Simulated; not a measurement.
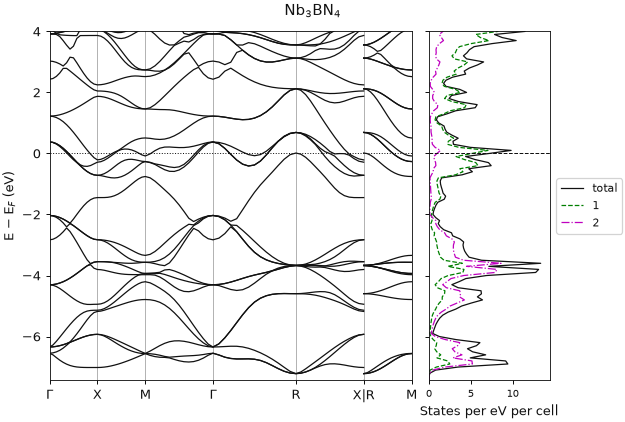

Band structure and density of states. Energies are counted from the Fermi level. The partial curves are projected on Löwdin-orthogonalised atomic shells.

System: Nb$_{3}$BN$_{4}$, space group P-43m, 8 atoms in the cell.

DFT PBE, scalar-relativistic, plane waves, PAW, no spin polarisation, 8×8×8 k mesh, Gaussian smearing of 0.1 eV.

Q: The numbered curves are projections. Which is which? The candidates: N 2p, Nb 4d.

A: 1 is Nb 4d; 2 is N 2p.

Q: Is there a gap at the Fermi level?

A: A metal: bands cross the Fermi level along this path.

The structure is an invented one, so it need not be a known or stable phase.

The PBE single point behind this (8 atoms in its input) took 2.1 min on one thread of Arm Neoverse V1, with a peak memory of 0.48 GiB. The host was shared, and the program was a development build.
